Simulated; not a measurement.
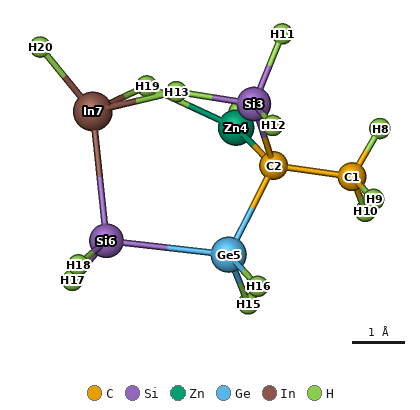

Figure 1. The starting structure (ball-and-stick view, seen at a tilt; atoms are numbered from 1 in the order of the input). Sticks mark near contacts.

Molecular dynamics of C2H13GeInSi2Zn (part 1 of 4)

System: C2H13GeInSi2Zn.
Method: RKS r2SCAN-d3bj/def2-SVP.

The geometry comes from this level: PBE0-D4/def2-TZVP. Figures and captions count atoms from 1; the log counts them from 0 in places.

### Log
```
Warning: the engine holds no damping parameters fitted to this dispersion correction and functional, so the run takes those fitted to r2scan beside the three-body term, which d3bj leaves out (hamiltonian.dispersion, under Limitations)
Functional definition: r2SCAN
  name "r2SCAN"
  cite "Furness, Kaplan, Ning, Perdew & Sun, J. Phys. Chem. Lett. 11, 8208 (2020) doi:10.1021/acs.jpclett.0c02405"
  cite "Furness, Kaplan, Ning, Perdew & Sun, J. Phys. Chem. Lett. 11, 9248 (2020) doi:10.1021/acs.jpclett.0c03077"
  parent r2scan
  parameter k0 = 0.174
  parameter k1 = 0.065
  parameter a1 = 4.9479
  exchange = r2scan_x(k0 = k0, k1 = k1, a1 = a1)
  correlation = r2scan_c
2487 factors; their error is unknown
mean field evaluation 1: about -128118.8561 eV, gradient 7.4e1 eV
mean field evaluation 2: about -128067.7831 eV, gradient 1.5e2 eV
mean field evaluation 4: about -128129.9918 eV, gradient 1.8e1 eV
mean field evaluation 8: about -128130.6341 eV, gradient 2.9e-1 eV
mean field evaluation 16: about -128130.4926 eV, gradient 3.8e-4 eV
mean field -128130.49260991 eV, -4708.7087534471 hartree, gradient 1.1e-5 eV, S^2 0.000000; 0 other end points of the search recorded, 0 dependent functions left out
the calculation of the forces begins
reference -128130.49263025 eV, -4708.7087541946 hartree; 68, 68 occupied and 150, 150 virtual orbitals, 2487 factors
md step     0: t =     0.00 fs  T =  1425.0 K  F+E_penalty+E_count = -128130.71988132 eV  E_kin = 3.683910 eV  (31 SCF iters)
these checks for a lower state are left out or cut short: starts, cluster_reference, orbital_swaps, neighbouring_geometries, increment
2487 factors; their error is unknown
mean field -128130.25883251 eV, -4708.7001622858 hartree, gradient 1.8e-5 eV, S^2 0.000000; 0 other end points of the search recorded, 0 dependent functions left out
the calculation of the forces begins
reference -128130.25885293 eV, -4708.7001630363 hartree; 68, 68 occupied and 150, 150 virtual orbitals, 2487 factors
md step     1: t =     1.00 fs  T =  1387.0 K  F+E_penalty+E_count = -128130.48621447 eV  E_kin = 3.585654 eV  (31 SCF iters, 3 dispersion substeps)
[... from here on the SCF iterations and repeated set-up lines of each step are left out, up to the last step ...]
md step     2: t =     2.00 fs  T =  1301.8 K  F+E_penalty+E_count = -128129.97669916 eV  E_kin = 3.365409 eV  (31 SCF iters, 3 dispersion substeps)
md step     3: t =     3.00 fs  T =  1100.2 K  F+E_penalty+E_count = -128129.48143827 eV  E_kin = 2.844338 eV  (31 SCF iters, 3 dispersion substeps)
md step     4: t =     4.00 fs  T =   933.6 K  F+E_penalty+E_count = -128129.05777744 eV  E_kin = 2.413438 eV  (31 SCF iters, 3 dispersion substeps)
md step     5: t =     5.00 fs  T =   811.8 K  F+E_penalty+E_count = -128128.76341853 eV  E_kin = 2.098566 eV  (32 SCF iters, 3 dispersion substeps)
md step     6: t =     6.00 fs  T =   777.9 K  F+E_penalty+E_count = -128128.65051550 eV  E_kin = 2.010992 eV  (31 SCF iters, 3 dispersion substeps)
md step     7: t =     7.00 fs  T =   817.0 K  F+E_penalty+E_count = -128128.70003415 eV  E_kin = 2.112074 eV  (32 SCF iters, 3 dispersion substeps)
md step     8: t =     8.00 fs  T =   920.0 K  F+E_penalty+E_count = -128128.78487957 eV  E_kin = 2.378364 eV  (32 SCF iters, 3 dispersion substeps)
md step     9: t =     9.00 fs  T =   938.7 K  F+E_penalty+E_count = -128128.73416587 eV  E_kin = 2.426654 eV  (32 SCF iters, 3 dispersion substeps)
md step    10: t =    10.00 fs  T =   943.4 K  F+E_penalty+E_count = -128128.61646030 eV  E_kin = 2.438777 eV  (32 SCF iters, 3 dispersion substeps)
md step    11: t =    11.00 fs  T =   945.9 K  F+E_penalty+E_count = -128128.64537104 eV  E_kin = 2.445429 eV  (32 SCF iters, 3 dispersion substeps)
md step    12: t =    12.00 fs  T =   996.9 K  F+E_penalty+E_count = -128128.67303983 eV  E_kin = 2.577080 eV  (31 SCF iters, 3 dispersion substeps)
md step    13: t =    13.00 fs  T =   944.7 K  F+E_penalty+E_count = -128128.53085449 eV  E_kin = 2.442133 eV  (31 SCF iters, 3 dispersion substeps)
md step    14: t =    14.00 fs  T =   894.9 K  F+E_penalty+E_count = -128128.34692974 eV  E_kin = 2.313378 eV  (31 SCF iters, 3 dispersion substeps)
md step    15: t =    15.00 fs  T =   819.1 K  F+E_penalty+E_count = -128128.18282472 eV  E_kin = 2.117512 eV  (31 SCF iters, 3 dispersion substeps)
md step    16: t =    16.00 fs  T =   821.1 K  F+E_penalty+E_count = -128128.04295033 eV  E_kin = 2.122580 eV  (31 SCF iters, 3 dispersion substeps)
md step    17: t =    17.00 fs  T =   851.3 K  F+E_penalty+E_count = -128127.99703158 eV  E_kin = 2.200771 eV  (32 SCF iters, 3 dispersion substeps)
md step    18: t =    18.00 fs  T =   965.6 K  F+E_penalty+E_count = -128128.11775248 eV  E_kin = 2.496350 eV  (31 SCF iters, 3 dispersion substeps)
md step    19: t =    19.00 fs  T =  1069.4 K  F+E_penalty+E_count = -128128.34967908 eV  E_kin = 2.764488 eV  (35 SCF iters, 3 dispersion substeps)
md step    20: t =    20.00 fs  T =  1142.2 K  F+E_penalty+E_count = -128128.57199195 eV  E_kin = 2.952922 eV  (31 SCF iters, 3 dispersion substeps)
md step    21: t =    21.00 fs  T =  1172.9 K  F+E_penalty+E_count = -128128.67611443 eV  E_kin = 3.032185 eV  (31 SCF iters, 3 dispersion substeps)
md step    22: t =    22.00 fs  T =  1152.6 K  F+E_penalty+E_count = -128128.67767835 eV  E_kin = 2.979610 eV  (31 SCF iters, 3 dispersion substeps)
md step    23: t =    23.00 fs  T =  1119.5 K  F+E_penalty+E_count = -128128.62165182 eV  E_kin = 2.894189 eV  (31 SCF iters, 3 dispersion substeps)
md step    24: t =    24.00 fs  T =  1074.6 K  F+E_penalty+E_count = -128128.56324846 eV  E_kin = 2.778011 eV  (31 SCF iters, 3 dispersion substeps)
md step    25: t =    25.00 fs  T =   997.0 K  F+E_penalty+E_count = -128128.53858883 eV  E_kin = 2.577349 eV  (31 SCF iters, 3 dispersion substeps)
md step    26: t =    26.00 fs  T =   966.3 K  F+E_penalty+E_count = -128128.51245250 eV  E_kin = 2.498208 eV  (31 SCF iters, 3 dispersion substeps)
md step    27: t =    27.00 fs  T =   936.9 K  F+E_penalty+E_count = -128128.45085154 eV  E_kin = 2.422065 eV  (31 SCF iters, 3 dispersion substeps)
md step    28: t =    28.00 fs  T =   903.1 K  F+E_penalty+E_count = -128128.37996834 eV  E_kin = 2.334663 eV  (30 SCF iters, 3 dispersion substeps)
md step    29: t =    29.00 fs  T =   998.4 K  F+E_penalty+E_count = -128128.41509134 eV  E_kin = 2.581104 eV  (31 SCF iters, 3 dispersion substeps)
md step    30: t =    30.00 fs  T =  1036.2 K  F+E_penalty+E_count = -128128.62449436 eV  E_kin = 2.678773 eV  (30 SCF iters, 3 dispersion substeps)
md step    31: t =    31.00 fs  T =  1089.7 K  F+E_penalty+E_count = -128128.91147366 eV  E_kin = 2.817195 eV  (30 SCF iters, 3 dispersion substeps)
md step    32: t =    32.00 fs  T =  1297.0 K  F+E_penalty+E_count = -128129.09243276 eV  E_kin = 3.353101 eV  (30 SCF iters, 3 dispersion substeps)
md step    33: t =    33.00 fs  T =  1215.4 K  F+E_penalty+E_count = -128129.13662776 eV  E_kin = 3.141933 eV  (32 SCF iters, 3 dispersion substeps)
md step    34: t =    34.00 fs  T =  1262.8 K  F+E_penalty+E_count = -128129.17724192 eV  E_kin = 3.264471 eV  (31 SCF iters, 3 dispersion substeps)
md step    35: t =    35.00 fs  T =  1341.0 K  F+E_penalty+E_count = -128129.20499397 eV  E_kin = 3.466770 eV  (32 SCF iters, 3 dispersion substeps)
md step    36: t =    36.00 fs  T =  1326.5 K  F+E_penalty+E_count = -128129.15231749 eV  E_kin = 3.429152 eV  (31 SCF iters, 3 dispersion substeps)
md step    37: t =    37.00 fs  T =  1276.5 K  F+E_penalty+E_count = -128128.99431866 eV  E_kin = 3.299969 eV  (31 SCF iters, 3 dispersion substeps)
md step    38: t =    38.00 fs  T =  1177.1 K  F+E_penalty+E_count = -128128.80215079 eV  E_kin = 3.043077 eV  (31 SCF iters, 3 dispersion substeps)
md step    39: t =    39.00 fs  T =  1128.9 K  F+E_penalty+E_count = -128128.69409459 eV  E_kin = 2.918329 eV  (31 SCF iters, 3 dispersion substeps)
md step    40: t =    40.00 fs  T =  1093.3 K  F+E_penalty+E_count = -128128.66815074 eV  E_kin = 2.826457 eV  (32 SCF iters, 3 dispersion substeps)
md step    41: t =    41.00 fs  T =  1079.3 K  F+E_penalty+E_count = -128128.63936137 eV  E_kin = 2.790166 eV  (32 SCF iters, 3 dispersion substeps)
md step    42: t =    42.00 fs  T =  1078.0 K  F+E_penalty+E_count = -128128.53895393 eV  E_kin = 2.786891 eV  (33 SCF iters, 3 dispersion substeps)
md step    43: t =    43.00 fs  T =  1088.4 K  F+E_penalty+E_count = -128128.38297003 eV  E_kin = 2.813727 eV  (30 SCF iters, 3 dispersion substeps)
md step    44: t =    44.00 fs  T =  1007.6 K  F+E_penalty+E_count = -128128.24999656 eV  E_kin = 2.604834 eV  (32 SCF iters, 3 dispersion substeps)
md step    45: t =    45.00 fs  T =  1000.3 K  F+E_penalty+E_count = -128128.17871081 eV  E_kin = 2.586004 eV  (31 SCF iters, 3 dispersion substeps)
md step    46: t =    46.00 fs  T =   979.2 K  F+E_penalty+E_count = -128128.16020936 eV  E_kin = 2.531477 eV  (31 SCF iters, 3 dispersion substeps)
md step    47: t =    47.00 fs  T =  1005.3 K  F+E_penalty+E_count = -128128.17377153 eV  E_kin = 2.598776 eV  (32 SCF iters, 3 dispersion substeps)
md step    48: t =    48.00 fs  T =  1040.7 K  F+E_penalty+E_count = -128128.14416364 eV  E_kin = 2.690444 eV  (33 SCF iters, 3 dispersion substeps)
md step    49: t =    49.00 fs  T =  1072.9 K  F+E_penalty+E_count = -128128.03997651 eV  E_kin = 2.773778 eV  (32 SCF iters, 3 dispersion substeps)
these checks for a lower state are left out or cut short: starts, cluster_reference, orbital_swaps, neighbouring_geometries, increment
2487 factors; their error is unknown
mean field evaluation 416: about -128127.6866 eV, gradient 7.3e-6 eV
mean field -128127.68656236 eV, -4708.6056331016 hartree, gradient 7.5e-6 eV, S^2 0.000000; 0 other end points of the search recorded, 0 dependent functions left out
the calculation of the forces begins
reference -128127.68658199 eV, -4708.6056338229 hartree; 68, 68 occupied and 150, 150 virtual orbitals, 2487 factors
2487 factors; their error is unknown
mean field -128127.68656236 eV, -4708.6056331016 hartree, gradient 1.4e-5 eV, S^2 0.000000; 1 other end points of the search recorded, 0 dependent functions left out
the calculation of the forces begins
reference -128127.68658199 eV, -4708.6056338229 hartree; 68, 68 occupied and 150, 150 virtual orbitals, 2487 factors
md step    50: t =    50.00 fs  T =   944.0 K  F+E_penalty+E_count = -128127.91470627 eV  E_kin = 2.440523 eV  (34 SCF iters, 3 dispersion substeps)
```

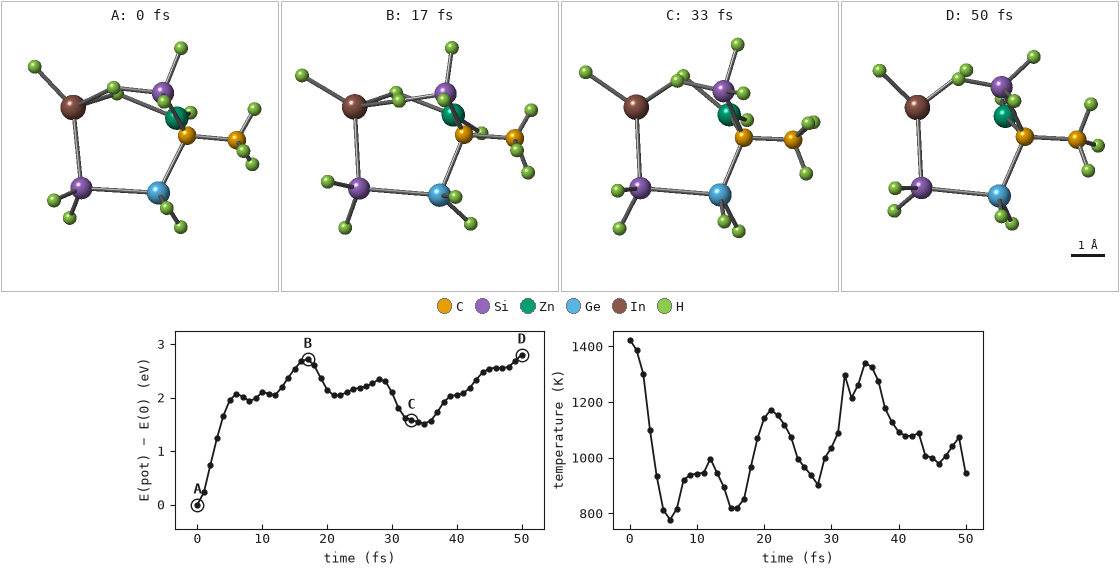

Figure 2. Frames of the molecular dynamics (ball-and-stick, seen at a tilt) above the curves, on which the letters mark them. The trajectory kept here has 51 frames over 50 fs. The temperature starts at 1425 K, ranges from 778 to 1425 K and averages 1090 K over the second half. The potential energy ends 2.805 eV above its first value. After an unweighted best fit of the last frame on the first, the root-mean-square displacement is 0.68 Å, and H9 has moved furthest (1.63 Å).

```
Total energy: -128127.91472590 eV, -4708.6140179570 hartree
Atom 0 at    -2.422895    -0.670325    -0.280051 Å, force    -0.734475    -0.303657     0.723456 eV/Å
Atom 1 at    -0.909699    -0.271445     0.022084 Å, force     0.373645    -0.273504    -0.590486 eV/Å
Atom 2 at    -0.419034    -0.675410     1.929265 Å, force    -4.262053    -0.220657    -3.140775 eV/Å
Atom 3 at     0.387905    -1.533147    -0.979468 Å, force    -0.767266     0.207137     0.566104 eV/Å
Atom 4 at    -0.541502     1.529605    -0.688011 Å, force     0.875048    -0.650112     0.023785 eV/Å
Atom 5 at     1.836600     1.873119    -0.421814 Å, force     0.575338     0.417901     0.374060 eV/Å
Atom 6 at     2.600546    -0.449414     0.392488 Å, force    -0.210267    -0.180813     1.578214 eV/Å
Atom 7 at    -2.717784    -1.187397    -1.238991 Å, force     1.179139     0.125814     0.226284 eV/Å
Atom 8 at    -2.759607    -1.499208     0.513641 Å, force     0.072730     2.110137    -1.174460 eV/Å
Atom 9 at    -3.084458     0.278906    -0.427283 Å, force     0.513644    -1.434453     1.251949 eV/Å
Atom 10 at    -0.902724    -2.134129     1.628726 Å, force     0.606858     0.654563     1.367797 eV/Å
Atom 11 at    -1.333788     0.254896     2.721697 Å, force    -0.350828    -0.713464     0.021740 eV/Å
Atom 12 at     0.691158    -0.249693     2.645837 Å, force     2.646923     0.166293     0.611786 eV/Å
Atom 13 at     1.075460    -2.658651    -1.785195 Å, force    -0.042945     0.087913    -0.352503 eV/Å
Atom 14 at    -0.600232     1.457950    -2.227384 Å, force    -0.522751     0.320330    -0.046979 eV/Å
Atom 15 at    -1.184039     2.723086     0.047142 Å, force    -0.279969     0.029489    -0.274215 eV/Å
Atom 16 at     2.877385     2.134826    -1.525918 Å, force    -0.730600     0.231346     0.341063 eV/Å
Atom 17 at     2.100948     2.826338     0.810846 Å, force     0.079774    -0.776627    -0.894042 eV/Å
Atom 18 at     1.410657    -1.854689     0.717918 Å, force     0.581549     0.319343    -0.392519 eV/Å
Atom 19 at     3.599620    -0.629144     1.810573 Å, force     0.396506    -0.116978    -0.220260 eV/Å
Dipole moment:     0.161531     0.136142    -0.157834 e Å
```

### Trajectory as extended XYZ (Å, eV, eV/Å), 40 of the 51 frames kept, from step=0 to step=50
```
20
Properties=species:S:1:pos:R:3:forces:R:3 step=0 time_fs=0.0 energy=-128130.71988 temperature=1425.0
C    -2.3816   -0.6510   -0.4713    0.2245   0.0081   0.0070
C    -0.8904   -0.3748   -0.1832    0.1322  -0.0275  -0.2369
Si   -0.5356   -0.6244    1.5994    0.0568  -0.0116   0.1495
Zn    0.2834   -1.6235   -1.2316   -0.0019   0.0855   0.0276
Ge   -0.4620    1.4681   -0.7333    0.0150   0.0188  -0.0554
Si    1.8537    1.9391   -0.3464   -0.0805  -0.0401  -0.0059
In    2.6824   -0.2635    0.6488   -0.0009  -0.0437   0.0006
H    -2.6797   -1.6627   -0.1755   -0.0982  -0.2929   0.0767
H    -3.0461    0.0448    0.0574   -0.2118   0.1922   0.1411
H    -2.6104   -0.5546   -1.5369   -0.0817   0.0253  -0.3140
H    -0.7474   -2.0237    2.0626   -0.0171  -0.1410   0.0450
H    -1.2339    0.2930    2.5467   -0.0755   0.0836   0.1081
H     0.9381   -0.3605    1.9182    0.1153   0.0063   0.0076
H     0.5753   -2.6284   -2.3778   -0.0325   0.0507   0.0666
H    -0.7993    1.6078   -2.2356    0.0017  -0.0043   0.0122
H    -1.3763    2.4582    0.0311   -0.0024  -0.0022  -0.0072
H     2.5426    2.2337   -1.6341    0.0646   0.0327  -0.1211
H     2.0407    3.1048    0.5596    0.0189   0.1171   0.0820
H     2.0357   -1.6219   -0.3369   -0.0776  -0.0357  -0.0445
H     3.8108   -0.7605    1.8388    0.0511  -0.0214   0.0610
20
Properties=species:S:1:pos:R:3:forces:R:3 step=1 time_fs=1.0 energy=-128130.48621 temperature=1387.0
C    -2.3630   -0.6589   -0.4601   -0.8857   2.7491  -0.2125
C    -0.8922   -0.3711   -0.1815    0.4213  -0.1380   0.1189
Si   -0.5443   -0.6262    1.6003    0.8997   0.4098   0.2089
Zn    0.2862   -1.6245   -1.2237   -0.0647   0.2371   0.1221
Ge   -0.4648    1.4711   -0.7346   -0.3801   0.4188   0.7101
Si    1.8578    1.9479   -0.3431    0.1522   0.0199  -0.4011
In    2.6822   -0.2676    0.6426   -0.3589   0.0932  -0.2925
H    -2.7359   -1.5972   -0.2025   -0.3104  -2.4828   0.6877
H    -3.1046    0.0285    0.1091    0.9893  -0.4190  -0.8540
H    -2.5709   -0.5684   -1.5383   -0.2173   0.2285  -0.0492
H    -0.7021   -2.0415    2.0171   -0.0753  -0.1521   0.2057
H    -1.2073    0.3248    2.5501   -0.1197  -0.1270   0.0722
H     0.9800   -0.3000    1.9369   -0.5578  -0.2221  -0.1729
H     0.5122   -2.5900   -2.3978    0.0309  -0.0986  -0.0670
H    -0.8060    1.5946   -2.2173   -0.0838   0.0726  -0.2865
H    -1.4330    2.4564    0.0849    0.4955  -0.4277  -0.4549
H     2.5647    2.2432   -1.6597   -0.2102  -0.0316   0.3597
H     2.0771    3.0955    0.5901   -0.0331   0.0414  -0.0331
H     2.0169   -1.6238   -0.3581   -0.0178   0.0076   0.0269
H     3.8038   -0.7201    1.8125    0.3258  -0.1791   0.3114
20
Properties=species:S:1:pos:R:3:forces:R:3 step=3 time_fs=3.0 energy=-128129.48144 temperature=1100.2
C    -2.3263   -0.6671   -0.4406   -3.3590   2.7190  -0.4186
C    -0.8956   -0.3684   -0.1786    1.1393  -0.1778   0.8049
Si   -0.5584   -0.6262    1.6037    1.8592   0.6888   0.1315
Zn    0.2922   -1.6271   -1.2077   -0.1664   0.5126   0.3389
Ge   -0.4715    1.4768   -0.7381   -0.8952   0.7683   1.7544
Si    1.8635    1.9644   -0.3384    0.5532   0.3124  -0.6375
In    2.6828   -0.2761    0.6311   -0.9966   0.2869  -0.7935
H    -2.8624   -1.5564   -0.2417    0.4525  -2.4660   0.6403
H    -3.1948   -0.0156    0.1942    2.2199  -0.4688  -1.7205
H    -2.5057   -0.5750   -1.5417   -0.4231   0.4825   0.4448
H    -0.6101   -2.0918    1.9110   -0.1568   0.1958   0.4675
H    -1.1512    0.3884    2.5481   -0.2458  -0.4815   0.0842
H     1.0423   -0.1774    1.9574   -1.1767  -0.6018  -0.3689
H     0.3819   -2.5143   -2.4226    0.1097  -0.3967  -0.3998
H    -0.8395    1.5658   -2.1924   -0.1842   0.1885  -0.6923
H    -1.5386    2.4379    0.1790    1.1349  -0.8178  -1.0361
H     2.6062    2.2762   -1.6888   -0.5682  -0.1151   0.9329
H     2.1598    3.0820    0.6632   -0.2331  -0.3157  -0.4375
H     1.9682   -1.6275   -0.4022    0.1610   0.0979   0.2063
H     3.8094   -0.6532    1.7621    0.7753  -0.4116   0.6992
20
Properties=species:S:1:pos:R:3:forces:R:3 step=4 time_fs=4.0 energy=-128129.05778 temperature=933.6
C    -2.3109   -0.6673   -0.4319   -4.8529   1.2964  -0.3438
C    -0.8947   -0.3688   -0.1769    1.4729  -0.1068   1.0749
Si   -0.5619   -0.6251    1.6056    2.0984   0.5070   0.0546
Zn    0.2948   -1.6287   -1.1993   -0.2009   0.5372   0.3126
Ge   -0.4748    1.4797   -0.7410   -1.0317   0.7501   1.8586
Si    1.8660    1.9703   -0.3367    0.6684   0.4624  -0.5353
In    2.6832   -0.2810    0.6258   -1.1295   0.2768  -0.8646
H    -2.9214   -1.5715   -0.2486    1.4737  -1.1880   0.3185
H    -3.2169   -0.0389    0.2143    2.4480  -0.2965  -1.7782
H    -2.4787   -0.5653   -1.5359   -0.5356   0.4810   0.4905
H    -0.5724   -2.1261    1.8578   -0.1866   0.5874   0.5595
H    -1.1245    0.4151    2.5440   -0.3249  -0.6010   0.1261
H     1.0549   -0.1192    1.9618   -1.2291  -0.7562  -0.4195
H     0.3192   -2.4790   -2.4399    0.1137  -0.4432  -0.4544
H    -0.8700    1.5537   -2.1931   -0.1468   0.2153  -0.6169
H    -1.5680    2.4142    0.2107    1.2464  -0.8087  -1.1535
H     2.6189    2.2979   -1.6852   -0.6215  -0.1361   0.9900
H     2.1994    3.0754    0.6992   -0.3548  -0.5008  -0.6427
H     1.9391   -1.6365   -0.4271    0.3044   0.1685   0.3350
H     3.8278   -0.6306    1.7465    0.7884  -0.4447   0.6886
```

Run time: the run behind this (20 atoms in its input) took 1.8 min (wall time) on one NVIDIA H100 GPU, with 4 threads of AMD EPYC 7R13. Command: `dft run in.yaml --threads 4 --pin off --events-out ev --progress --plain --max-ram 66560MiB --backend cuda --devices 0, --max-vram 37GiB`. The host and GPU were shared with other jobs. The program was a development build.
